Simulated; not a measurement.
# Formation energies of native defects in Be₃N₂

Native defects in Be₃N₂ (P6₃/mmc): an N vacancy (V_N(1)); an N vacancy (V_N(2)); a Be vacancy (V_Be(1)); a pair of an N vacancy and a Be vacancy (V_N–V_Be). All were run with r²SCAN, at geometries from PBEsol. Each line is the lowest formation energy of one defect, its slope the charge, its dots the transition levels.

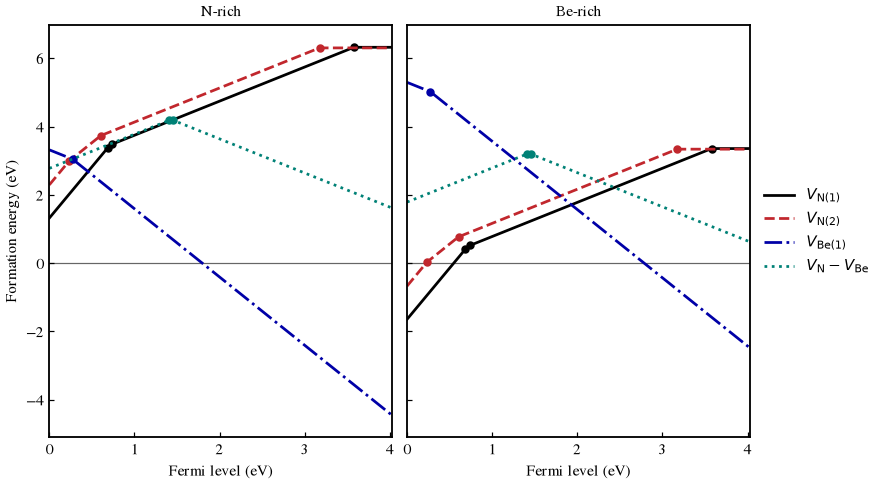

Under N-rich conditions the cheapest of these four at the valence edge is V_N(1) (+3, 1.32 eV) and at the conduction edge V_Be(1) (−2, −4.46 eV). The cheapest positive and the cheapest negative defect cost the same with the Fermi level 0.45 eV above the valence edge; with these defects alone it would settle close to there. Under Be-rich conditions the cheapest of these four at the valence edge is V_N(1) (+3, −1.65 eV) and at the conduction edge V_Be(1) (−2, −2.48 eV). The cheapest positive and the cheapest negative defect cost the same with the Fermi level 1.93 eV above the valence edge; with these defects alone it would settle close to there. Antisites weren't run.

```
  defect  charge states  transition levels above the valence edge (eV)
  V_N(1)        +3 to 0  +3/+2 at 0.68, +2/+1 at 0.74 and +1/0 at 3.58
  V_N(2)        +3 to 0  +3/+2 at 0.23, +2/+1 at 0.60 and +1/0 at 3.17
 V_Be(1)        0 to −2                                  −1/−2 at 0.27
V_N–V_Be       +1 to −1                  +1/0 at 1.41 and 0/−1 at 1.46
```

Charged states carry finite-size corrections of up to 1.11 eV. Where a line runs below zero the crystal would take up the defect until the Fermi level has moved. The gap is 4.03 eV in r²SCAN, as a rule still less than the measured one. Whether Be₃N₂ takes this structure at room conditions isn't tested here. Each limit is set by that element alone; where another compound of these elements is stable, the true range is narrower.

Unless a measurement is named, the values are calculated.

Wall times in the study that this comes from, which may hold more runs than are used here, on shared hosts:

| run | level | formula | atoms | charge | k-mesh | cutoff | hardware | runs | wall time |
| --- | --- | --- | --- | --- | --- | --- | --- | --- | --- |
| SCF | r2SCAN, spin-polarised | Be72N47; Be71N48 | 119 | -1 to +2 | 1×1×1 | 500 eV | 4 threads of Arm Neoverse V1 | 6 | 1.8 to 2.1 min each |
| SCF | r2SCAN | various | 30 to 119 | -2 to +3 | 1×1×1 to 2×2×1 | 500 eV | 4 threads of Arm Neoverse V1 | 9 | 3.1 to 45 s each |
| SCF and bands | r2SCAN | Be3N2 | 10 | 0 | 11×11×3 | 500 eV | 4 threads of Arm Neoverse V1 | 3 | 4.8 to 5.4 s each |
| place-levels (post-processing) | r2SCAN | Be72N47; Be71N48; Be71N47 | 118 to 119 | 0 | – | – | 4 threads of Arm Neoverse V1 | 3 | 0.37 to 0.58 s each |
| SCF and fields at the nuclei | r2SCAN, spin-polarised | Be72N47 | 119 | 0 to +2 | 1×1×1 | 500 eV | 4 threads of Arm Neoverse V2 | 2 | 2 min each |
| SCF | r2SCAN | Be72N47; Be3N2 | 30 to 119 | 0 to +3 | 1×1×1 to 2×2×1 | 500 eV | 4 threads of Arm Neoverse V2 | 3 | 3.4 to 45 s each |
| SCF and bands | r2SCAN | Be3N2 | 10 | 0 | 11×11×3 | 500 eV | 4 threads of Arm Neoverse V2 | 1 | 5.1 s |
| place-levels (post-processing) | r2SCAN | Be72N47 | 119 | 0 | – | – | 4 threads of Arm Neoverse V2 | 1 | 0.36 s |
| SCF and fields at the nuclei | r2SCAN, spin-polarised | Be71N47 | 118 | -1 to +2 | 1×1×1 | 500 eV | 4 threads of Arm Neoverse V1 | 4 | 2 to 2.3 min each |

Each time is that of one step. Some steps read the files of earlier runs, which need not all be listed here.
